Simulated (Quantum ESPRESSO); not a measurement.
Run report: Sn3SO2, band-structure run (part 1 of 2)

The run: band-structure run of Sn3SO2 (P6/mmm, 6 atoms in the cell). Method and program: Kohn-Sham DFT of a periodic cell, PBE, PseudoDojo 0.5 SR PBE standard, no spin polarisation (Quantum ESPRESSO 7.5).

The structure was made by swapping elements on the sites of another compound; it need not be a known phase.

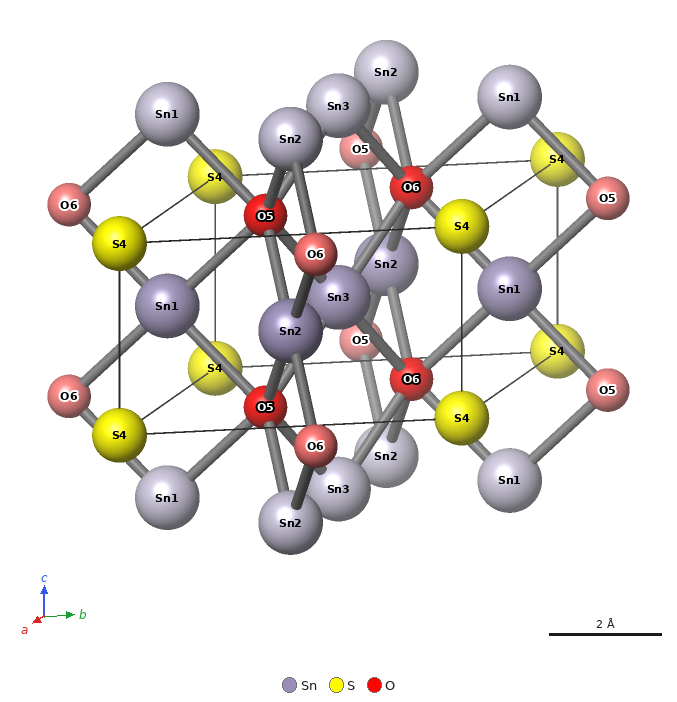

*The structure as given in the input (ball-and-stick view of the cell of the calculation, seen slightly off an axis; neighbours outside the cell are drawn fainter; atoms are numbered from 1 in the order of the input). An atom can appear more than once, as a periodic image.*

The input
```
&CONTROL
  calculation = 'scf'
  prefix = 'pwscf'
  outdir = './tmp'
  pseudo_dir = './pseudo'
  tprnfor = .true.
  tstress = .true.
  disk_io = 'low'
/
&SYSTEM
  ibrav = 0
  nat = 6
  ntyp = 3
  ecutwfc = 90
  nbnd = 40
  occupations = 'smearing'
  smearing = 'fd'
  degauss = 0.00999582
/
&ELECTRONS
  conv_thr = 0.0001
  electron_maxstep = 120
  mixing_beta = 0.5
  startingwfc = 'atomic'
/
ATOMIC_SPECIES
Sn   118.7100 Sn.upf
S     32.0600 S.upf
O     15.9990 O.upf
CELL_PARAMETERS angstrom
   6.3513525000    0.0000000000    0.0000000000
  -3.1756762500    5.5004326100    0.0000000000
   0.0000000000    0.0000000000    3.5157326300
ATOMIC_POSITIONS angstrom
Sn     3.1756762500    0.0000000000    1.7578663150
Sn    -1.5878381250    2.7502163050    1.7578663150
Sn     1.5878381250    2.7502163050    1.7578663150
S      0.0000000000    0.0000000000    0.0000000000
O      3.1756762818    1.8334775183    0.0000000000
O     -0.0000000318    3.6669550917    0.0000000000
K_POINTS automatic
5 5 8 0 0 0
```

File bands.in
```
&CONTROL
  calculation = 'bands'
  prefix = 'pwscf'
  outdir = './tmp'
  pseudo_dir = './pseudo'
  disk_io = 'low'
  verbosity = 'high'
/
&SYSTEM
  ibrav = 0
  nat = 6
  ntyp = 3
  ecutwfc = 90
  nbnd = 40
  occupations = 'smearing'
  smearing = 'fd'
  degauss = 0.00999582
/
&ELECTRONS
  conv_thr = 1d-08
  electron_maxstep = 120
  mixing_beta = 0.5
  startingwfc = 'atomic'
  diago_full_acc = .true.
/
ATOMIC_SPECIES
Sn   118.7100 Sn.upf
S     32.0600 S.upf
O     15.9990 O.upf
CELL_PARAMETERS angstrom
   6.3513525000    0.0000000000    0.0000000000
  -3.1756762500    5.5004326100    0.0000000000
   0.0000000000    0.0000000000    3.5157326300
ATOMIC_POSITIONS angstrom
Sn     3.1756762500    0.0000000000    1.7578663150
Sn    -1.5878381250    2.7502163050    1.7578663150
Sn     1.5878381250    2.7502163050    1.7578663150
S      0.0000000000    0.0000000000    0.0000000000
O      3.1756762818    1.8334775183    0.0000000000
O     -0.0000000318    3.6669550917    0.0000000000
K_POINTS crystal
60
 0.0000000000  0.0000000000  0.0000000000 1
 0.1000000000  0.0000000000  0.0000000000 1
 0.2000000000  0.0000000000  0.0000000000 1
 0.3000000000  0.0000000000  0.0000000000 1
 0.4000000000  0.0000000000  0.0000000000 1
 0.5000000000  0.0000000000  0.0000000000 1
 0.4166666667  0.1666666667  0.0000000000 1
 0.3333333333  0.3333333333  0.0000000000 1
 0.2777777778  0.2777777778  0.0000000000 1
 0.2222222222  0.2222222222  0.0000000000 1
 0.1666666667  0.1666666667  0.0000000000 1
 0.1111111111  0.1111111111  0.0000000000 1
 0.0555555556  0.0555555556  0.0000000000 1
 0.0000000000  0.0000000000  0.0000000000 1
 0.0000000000  0.0000000000  0.0555555556 1
 0.0000000000  0.0000000000  0.1111111111 1
 0.0000000000  0.0000000000  0.1666666667 1
 0.0000000000  0.0000000000  0.2222222222 1
 0.0000000000  0.0000000000  0.2777777778 1
 0.0000000000  0.0000000000  0.3333333333 1
 0.0000000000  0.0000000000  0.3888888889 1
 0.0000000000  0.0000000000  0.4444444444 1
 0.0000000000  0.0000000000  0.5000000000 1
 0.1000000000  0.0000000000  0.5000000000 1
 0.2000000000  0.0000000000  0.5000000000 1
 0.3000000000  0.0000000000  0.5000000000 1
 0.4000000000  0.0000000000  0.5000000000 1
 0.5000000000  0.0000000000  0.5000000000 1
 0.4444444444  0.1111111111  0.5000000000 1
 0.3888888889  0.2222222222  0.5000000000 1
 0.3333333333  0.3333333333  0.5000000000 1
 0.2857142857  0.2857142857  0.5000000000 1
 0.2380952381  0.2380952381  0.5000000000 1
 0.1904761905  0.1904761905  0.5000000000 1
 0.1428571429  0.1428571429  0.5000000000 1
 0.0952380952  0.0952380952  0.5000000000 1
 0.0476190476  0.0476190476  0.5000000000 1
 0.0000000000  0.0000000000  0.5000000000 1
 0.5000000000  0.0000000000  0.5000000000 1
 0.5000000000  0.0000000000  0.4500000000 1
 0.5000000000  0.0000000000  0.4000000000 1
 0.5000000000  0.0000000000  0.3500000000 1
 0.5000000000  0.0000000000  0.3000000000 1
 0.5000000000  0.0000000000  0.2500000000 1
 0.5000000000  0.0000000000  0.2000000000 1
 0.5000000000  0.0000000000  0.1500000000 1
 0.5000000000  0.0000000000  0.1000000000 1
 0.5000000000  0.0000000000  0.0500000000 1
 0.5000000000  0.0000000000  0.0000000000 1
 0.3333333333  0.3333333333  0.0000000000 1
 0.3333333333  0.3333333333  0.0500000000 1
 0.3333333333  0.3333333333  0.1000000000 1
 0.3333333333  0.3333333333  0.1500000000 1
 0.3333333333  0.3333333333  0.2000000000 1
 0.3333333333  0.3333333333  0.2500000000 1
 0.3333333333  0.3333333333  0.3000000000 1
 0.3333333333  0.3333333333  0.3500000000 1
 0.3333333333  0.3333333333  0.4000000000 1
 0.3333333333  0.3333333333  0.4500000000 1
 0.3333333333  0.3333333333  0.5000000000 1
```

Run on 1 thread of Intel Xeon (Granite Rapids), 16 GiB of memory available, shared host.

Command:
```bash
OMP_NUM_THREADS=1 pw.x -in pw.in > pw.out
OMP_NUM_THREADS=1 pw.x -in bands.in > bands.out
```

Output
```
This program is part of the open-source Quantum ESPRESSO suite
     for quantum simulation of materials; please cite
         "P. Giannozzi et al., J. Phys.:Condens. Matter 21 395502 (2009);
         "P. Giannozzi et al., J. Phys.:Condens. Matter 29 465901 (2017);
         "P. Giannozzi et al., J. Chem. Phys. 152 154105 (2020);
          URL
     in publications or presentations arising from this work. More details at

     Message from routine setup:
     using ibrav=0 with symmetry is DISCOURAGED, use correct ibrav instead

     G-vector sticks info
     --------------------
     sticks:   dense  smooth     PW     G-vecs:    dense   smooth      PW
     Sum        3571    3571   1003                95423    95423   14187

     Using Slab Decomposition

     bravais-lattice index     =            0
     lattice parameter (alat)  =      12.0023  a.u.
     unit-cell volume          =     828.8492 (a.u.)^3
     number of atoms/cell      =            6
     number of atomic types    =            3
     number of electrons       =        60.00
     number of Kohn-Sham states=           40
     kinetic-energy cutoff     =      90.0000  Ry
     charge density cutoff     =     360.0000  Ry
     scf convergence threshold =      1.0E-04
     mixing beta               =       0.5000
     number of iterations used =            8  plain     mixing
     Exchange-correlation= PBE
                           (   1   4   3   4   0   0   0)

     celldm(1)=  12.002317  celldm(2)=   0.000000  celldm(3)=   0.000000
     celldm(4)=   0.000000  celldm(5)=   0.000000  celldm(6)=   0.000000

     crystal axes: (cart. coord. in units of alat)
               a(1) = (   1.000000   0.000000   0.000000 )
               a(2) = (  -0.500000   0.866025   0.000000 )
               a(3) = (   0.000000   0.000000   0.553541 )

     reciprocal axes: (cart. coord. in units 2 pi/alat)
               b(1) = (  1.000000  0.577350 -0.000000 )
               b(2) = (  0.000000  1.154701  0.000000 )
               b(3) = (  0.000000 -0.000000  1.806552 )

     PseudoPot. # 1 for Sn read from file:
     Sn.upf
     Pseudo is Norm-conserving + core correction, Zval = 14.0
     Generated using ONCVPSP code by D. R. Hamann
     Using radial grid of 1628 points,  6 beta functions with:
                l(1) =   0
                l(2) =   0
                l(3) =   1
                l(4) =   1
                l(5) =   2
                l(6) =   2

     PseudoPot. # 2 for S  read from file:
     S.upf
     Pseudo is Norm-conserving + core correction, Zval =  6.0
     Generated using ONCVPSP code by D. R. Hamann
     Using radial grid of 1148 points,  6 beta functions with:
                l(1) =   0
                l(2) =   0
                l(3) =   1
                l(4) =   1
                l(5) =   2
                l(6) =   2

     PseudoPot. # 3 for O  read from file:
     O.upf
     Pseudo is Norm-conserving + core correction, Zval =  6.0
     Generated using ONCVPSP code by D. R. Hamann
     Using radial grid of  936 points,  5 beta functions with:
                l(1) =   0
                l(2) =   0
                l(3) =   1
                l(4) =   1
                l(5) =   2

     atomic species   valence    mass     pseudopotential
     Sn               14.00   118.71000     Sn( 1.00)
     S                 6.00    32.06000     S ( 1.00)
     O                 6.00    15.99900     O ( 1.00)

     24 Sym. Ops., with inversion, found

   Cartesian axes

     site n.     atom                  positions (alat units)
         1        Sn     tau(   1) = (   0.5000000   0.0000000   0.2767704  )
         2        Sn     tau(   2) = (  -0.2500000   0.4330127   0.2767704  )
         3        Sn     tau(   3) = (   0.2500000   0.4330127   0.2767704  )
         4        S      tau(   4) = (   0.0000000   0.0000000   0.0000000  )
         5        O      tau(   5) = (   0.5000000   0.2886751   0.0000000  )
         6        O      tau(   6) = (  -0.0000000   0.5773503   0.0000000  )

     number of k points=    25  Fermi-Dirac smearing, width (Ry)=  0.0100
                       cart. coord. in units 2pi/alat
        k(    1) = (   0.0000000   0.0000000   0.0000000), wk =   0.0100000
        k(    2) = (   0.0000000   0.0000000   0.2258190), wk =   0.0200000
        k(    3) = (   0.0000000   0.0000000   0.4516379), wk =   0.0200000
        k(    4) = (   0.0000000   0.0000000   0.6774569), wk =   0.0200000
        k(    5) = (   0.0000000   0.0000000  -0.9032758), wk =   0.0100000
        k(    6) = (   0.0000000   0.2309401   0.0000000), wk =   0.0600000
        k(    7) = (   0.0000000   0.2309401   0.2258190), wk =   0.1200000
        k(    8) = (   0.0000000   0.2309401   0.4516379), wk =   0.1200000
        k(    9) = (   0.0000000   0.2309401   0.6774569), wk =   0.1200000
        k(   10) = (   0.0000000   0.2309401  -0.9032758), wk =   0.0600000
        k(   11) = (   0.0000000   0.4618802   0.0000000), wk =   0.0600000
        k(   12) = (   0.0000000   0.4618802   0.2258190), wk =   0.1200000
        k(   13) = (   0.0000000   0.4618802   0.4516379), wk =   0.1200000
        k(   14) = (   0.0000000   0.4618802   0.6774569), wk =   0.1200000
        k(   15) = (   0.0000000   0.4618802  -0.9032758), wk =   0.0600000
        k(   16) = (   0.2000000   0.3464102   0.0000000), wk =   0.0600000
        k(   17) = (   0.2000000   0.3464102   0.2258190), wk =   0.1200000
        k(   18) = (   0.2000000   0.3464102   0.4516379), wk =   0.1200000
        k(   19) = (   0.2000000   0.3464102   0.6774569), wk =   0.1200000
        k(   20) = (   0.2000000   0.3464102  -0.9032758), wk =   0.0600000
        k(   21) = (   0.2000000   0.5773503   0.0000000), wk =   0.0600000
        k(   22) = (   0.2000000   0.5773503   0.2258190), wk =   0.1200000
        k(   23) = (   0.2000000   0.5773503   0.4516379), wk =   0.1200000
        k(   24) = (   0.2000000   0.5773503   0.6774569), wk =   0.1200000
        k(   25) = (   0.2000000   0.5773503  -0.9032758), wk =   0.0600000

     Dense  grid:    95423 G-vectors     FFT dimensions: (  75,  75,  45)

     Initial potential from superposition of free atoms

     starting charge      59.9953, renormalised to      60.0000
     Starting wfcs are   39 atomic +    1 random wfcs

     Self-consistent Calculation

     iteration #  1     ecut=    90.00 Ry     beta= 0.50
     Davidson diagonalization with overlap
     ethr =  1.00E-02,  avg # of iterations =  3.4

     total energy              =    -560.17928891 Ry
     estimated scf accuracy    <       1.49838524 Ry

     iteration #  2     ecut=    90.00 Ry     beta= 0.50
     Davidson diagonalization with overlap
     ethr =  2.50E-03,  avg # of iterations =  2.0

     total energy              =    -560.38125638 Ry
     estimated scf accuracy    <       2.40390317 Ry

     iteration #  3     ecut=    90.00 Ry     beta= 0.50
     Davidson diagonalization with overlap
     ethr =  2.50E-03,  avg # of iterations =  2.0

     total energy              =    -560.80428579 Ry
     estimated scf accuracy    <       0.26434972 Ry

     iteration #  4     ecut=    90.00 Ry     beta= 0.50
     Davidson diagonalization with overlap
     ethr =  4.41E-04,  avg # of iterations =  1.2

     total energy              =    -560.80082914 Ry
     estimated scf accuracy    <       0.03995938 Ry

     iteration #  5     ecut=    90.00 Ry     beta= 0.50
     Davidson diagonalization with overlap
     ethr =  6.66E-05,  avg # of iterations =  4.8

     total energy              =    -560.80752109 Ry
     estimated scf accuracy    <       0.04562341 Ry

     iteration #  6     ecut=    90.00 Ry     beta= 0.50
     Davidson diagonalization with overlap
     ethr =  6.66E-05,  avg # of iterations =  1.4

     End of self-consistent calculation

          k = 0.0000 0.0000 0.0000 ( 11853 PWs)   bands (ev):

   -13.1868 -13.1401 -13.1401 -13.0750 -12.9873 -12.9854 -12.9854 -12.9698
   -12.9698 -12.9264 -12.8986 -12.8986 -12.8667 -12.8667 -12.8633  -9.3036
    -9.0782  -2.7673   1.4685   1.4685   1.5529   4.0193   4.0193   4.7052
     5.6527   6.7202   6.7202   7.3540   8.4350   8.4350   8.8874  10.8050
    10.8050  13.7150  14.2777  14.2777  14.9079  15.0653  16.7935  16.7935

          k = 0.0000 0.0000 0.2258 ( 11924 PWs)   bands (ev):

   -13.1803 -13.1383 -13.1383 -13.0591 -13.0193 -12.9782 -12.9782 -12.9749
   -12.9749 -12.9299 -12.8923 -12.8923 -12.8716 -12.8716 -12.8631  -9.2686
    -8.9940  -2.6997   1.1382   1.6419   1.6419   4.1800   4.1800   4.6903
     5.1434   6.8002   6.8002   8.0598   8.0598   8.3808   8.4521  10.5112
    10.5112  13.4626  13.6963  13.6963  13.8699  15.7593  16.5744  16.5744

          k = 0.0000 0.0000 0.4516 ( 11954 PWs)   bands (ev):
```

Run time: the PBE band structure behind this (6 atoms in its input) took 4.4 min of wall time on one thread of Intel Xeon 6975P-C (Granite Rapids). The machine was shared, so the time is rough.
